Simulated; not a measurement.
# Relaxation around Al on the Si site in SiO₂

Al on the Si site in SiO₂, a crystal with space group P3₁21: charge state +1, in a supercell of 72 atoms. The atoms were relaxed with r²SCAN.

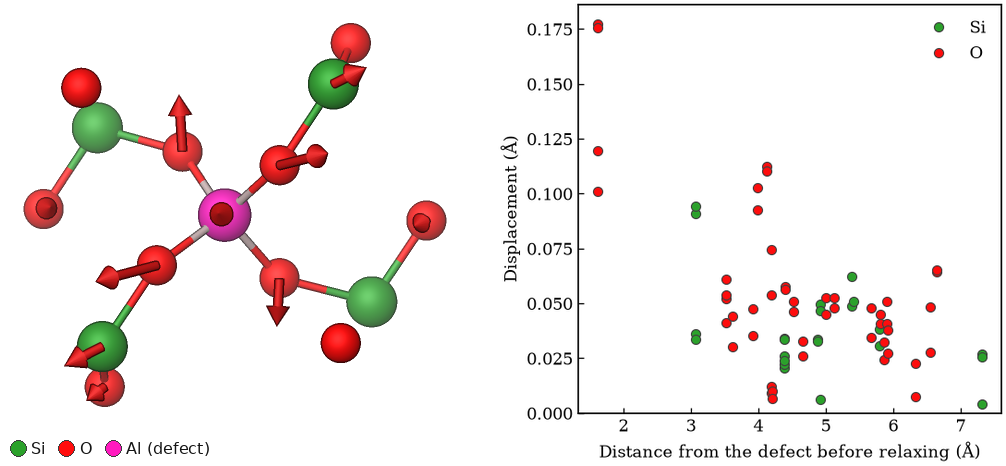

Left: the surroundings of the defect before relaxing, with arrows 8 times as long as the displacements. Right: how far each other atom moves.

The nearest neighbours of the Al atom are four O. Their distance from it grows from 1.61 to 1.73 Å on average. The largest displacement of another atom is 0.18 Å; beyond 4.9 Å, half the shortest distance between a defect and its periodic image, no atom moves by more than 0.07 Å.

Measured cost: 1.9 min on 8 threads of Arm Neoverse V2, shared host (relaxation of atoms, r2SCAN, AlSi23O48, 72 atoms, charge +1, k-mesh 1×1×1, cutoff 500 eV).
